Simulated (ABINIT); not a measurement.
# AlAs (F-43m): G0W0 in ABINIT against the bands in the screening, part 2 of 2

How does the gap of AlAs (F-43m) converge in the bands in the screening?

ABINIT 10.8.3; LDA and many-body steps on it, plane waves. Known limits of the many-body steps: not at the basis limit; exchange with frozen shells missing; no spin-orbit coupling; coarse k mesh.

So far. Step 3 (17 bands): The gap on the mesh goes from 1.35 eV to 2.29 eV, a correction of +0.94 eV. Step 5 (27 bands): Against the run before, the gap moves by −0.114 eV.

## 6. Screening, 4×4×4 mesh, 52 bands, screening to 106.1 eV

This step: RPA screening on LDA, plane waves, norm-conserving pseudopotentials.

The input, run.abi:

```
acell 3*1.0 Angstrom
rprim 
  0.000000000000 2.830400000000 2.830400000000
  2.830400000000 0.000000000000 2.830400000000
  2.830400000000 2.830400000000 -0.000000000000
ntypat 2
znucl 13 33
natom 2
typat 1 2
xred 
  0.000000000000 0.000000000000 0.000000000000
  0.250000000000 0.250000000000 0.250000000000
pp_dirpath "pseudos"
pseudos "Al.upf, As.upf"
ecut 34
ngkpt 4 4 4
nshiftk 1
shiftk 0 0 0
kptopt 1
chksymbreak 0
istwfk *1
occopt 1
irdwfk 1
optdriver 3
nband 52
ecuteps 3.9
inclvkb 2
awtr 1
symchi 1
indata_prefix "in"
outdata_prefix "out"
tmpdata_prefix "tmp"
```

On the command line:

```
> OMP_NUM_THREADS=1 mpirun -n 4 abinit run.abi > log
```

What it wrote:

```text
.Version 10.8.3 of ABINIT. v10.8.2 released Aug 2026.

 Symmetries : space group F-4 3 m (#216); Bravais cF (face-center cubic)
[... echo of the input left out ...]
== DATASET  1 ==================================================================
-   mpi_nproc: 4, omp_nthreads: 1 (-1 if OMP is not activated)

--- !DatasetInfo
iteration_state: {dtset: 1, }
dimensions: {natom: 2, nkpt: 8, mband: 52, nsppol: 1, nspinor: 1, nspden: 1, mpw: 2914, }
cutoff_energies: {ecut:  34.0, pawecutdg:  -1.0, }
[...]
--------------------------------------------------------------------------------
[... chi0 elements left out ...]
 For q-point:  0.000010 0.000020 0.000030
  dielectric constant =  15.7823
  dielectric constant without local fields =  17.6797

  Average fulfillment of the sum rule on Im[epsilon] for q-point    1 :     45.18  [%]
[... wings left out ...]
  q-point number  2        q = ( 0.250000, 0.000000, 0.000000) [r.l.u.]
--------------------------------------------------------------------------------
[... chi0 elements left out ...]
  Average fulfillment of the sum rule on Im[epsilon] for q-point    2 :     54.47  [%]

 [... 6 further q-points ...]
```

Run time: 8.8 s. Hardware: 4 MPI ranks of Arm Neoverse V1, shared host; peak memory 0.51 GiB; 35 s of CPU time.

This step gave:

```
ε∞ with local fields, on this mesh, along the program's q direction : 15.78
the same without local fields                                       : 17.68
plasma frequency                                                    : 23.39 eV
plane waves in the screening matrix                                 : 113
```

## 7. 52 bands

This step: G0W0 on LDA, plane waves, norm-conserving pseudopotentials.

Changes to run.abi since step 6:

```diff
@@ -23,8 +23,17 @@
 irdwfk 1
-optdriver 3
-nband 52
+optdriver 4
+nband 27
+gwcalctyp 0
+ecutsigx 34
+symsigma 1
+nkptgw 2
+kptgw 
+  0.0000000000 0.0000000000 0.0000000000
+  0.5000000000 0.5000000000 0.0000000000
+bdgw 
+  7 13
+  8 11
 ecuteps 3.9
-inclvkb 2
-awtr 1
-symchi 1
+irdscr 1
+ppmodel 1
 indata_prefix "in"
```

What it wrote:

```text
.Version 10.8.3 of ABINIT. v10.8.2 released Aug 2026.

 Symmetries : space group F-4 3 m (#216); Bravais cF (face-center cubic)
[... echo of the input left out ...]
== DATASET  1 ==================================================================
-   mpi_nproc: 4, omp_nthreads: 1 (-1 if OMP is not activated)

--- !DatasetInfo
iteration_state: {dtset: 1, }
dimensions: {natom: 2, nkpt: 8, mband: 27, nsppol: 1, nspinor: 1, nspden: 1, mpw: 2914, }
cutoff_energies: {ecut:  34.0, pawecutdg:  -1.0, }
[...]
Band     E0 <VxcDFT>   SigX SigC(E0)      Z dSigC/dE  Sig(E)    E-E0       E
[...]
10   5.060  -8.534  -4.576  -3.329   0.804  -0.244  -8.028   0.505   5.565
       11   5.922  -9.156  -5.076  -3.279   0.801  -0.248  -8.513   0.643   6.564

== END DATASET(S) ==============================================================
================================================================================

 -outvars: echo values of variables after computation  --------
           etotal      0.0000000000E+00
            nband          27
             nkpt           8
          spgroup         216
 [... the other variables as echoed above ...]

 Calculation completed.
```

The job ended after 3.4 s (4 MPI ranks; peak memory 0.49 GiB; 13 s of CPU time).

This step gave:

| Item | Value |
| --- | --- |
| G0W0 gap on the points computed | 2.122 eV |
| starting gap on the mesh | 1.351 eV |
| k of the valence top | 0, 0, 0 |
| k of the conduction bottom | 0.5, 0.5, 0 |
| least direct G0W0 gap on the computed points | 2.839 eV |

Against the run before, the gap moves by −0.052 eV.

## 8. Side by side

Times are wall times on 4 MPI ranks of Arm Neoverse V1, shared host, good to a factor of about two. A run's time includes the screening step that it read.

```csv
run,mesh,bands,screening cutoff (eV),DFT gap (eV),gap on the mesh (eV),direct (eV),ε∞ used,time
17 bands,4×4×4,27,106.1,1.351,2.288,2.970,15.64,7 s
27 bands,4×4×4,27,106.1,1.351,2.174,2.868,15.72,8.7 s
52 bands,4×4×4,27,106.1,1.351,2.122,2.839,15.78,12 s
```

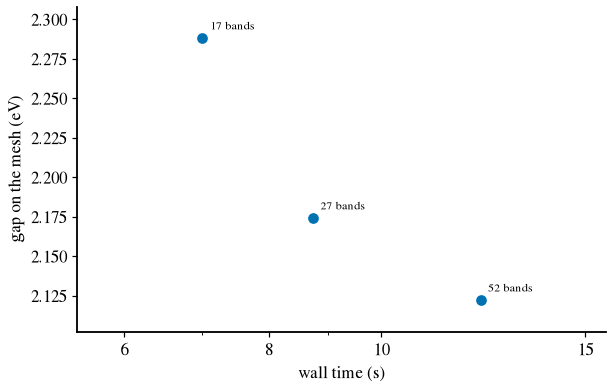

Result against wall time.

## 9. Results

```yaml
17_bands: 2.288 eV
27_bands: 2.174 eV
52_bands: 2.122 eV
known_limits: not at the basis limit; exchange with frozen shells missing; no spin-orbit coupling; coarse k mesh
```

What this shows: The setting moved: bands in the screening. From 17 bands to 52 bands the gap moves by −0.17 eV. The last step still moves it by −0.052 eV. Bands and screening cutoff are coupled, so a series along one setting does not show full convergence. Bands and cutoff are finite, so the gap is not at the basis limit. The miss can reach some tenths of an eV and take either sign; the mesh is an error of its own. In the G0W0 runs levels were corrected at 2 k points alone, so a gap called «on the mesh» is the least over those, and an edge elsewhere would be missed. The 4×4×4 mesh is coarse for this cell, which bears on the long-range parts of exchange and screening. The norm-conserving file of at least one element keeps a d shell over frozen s and p shells of the same row. Exchange with those shells is missing from the self-energy, an error of 0.3 to 0.9 eV in cases checked, whose sign depends on which edge lies on those atoms. The many-body steps are scalar-relativistic: spin-orbit coupling is not in them.

[Paths, hosts, dates, memory and timing lines, banners, echoed tables and standing remarks are left out of the program output.]

[Logs are printed without paths, hosts, clocks, repeated set-up lines and the standing remarks that a program may print on its own settings, such as how far it seeks lower states.]

[Runs of the session that timed out or met a known fault of the program may be left out.]

[Hosts, paths, dates, database ids (printed as entryN), source tags and the programs' standing remarks are cut or masked in the printed files.]

[G0W0 gaps are taken among the corrected bands and points alone; a level outside them can change the order at an edge.]

[Where the unnamed code stands beside ABINIT at settings called matched, ABINIT's density can come from a denser mesh and the files from another edition; pairs whose starting gaps differed by over 0.03 eV were left out, so agreement reads better than it is.]
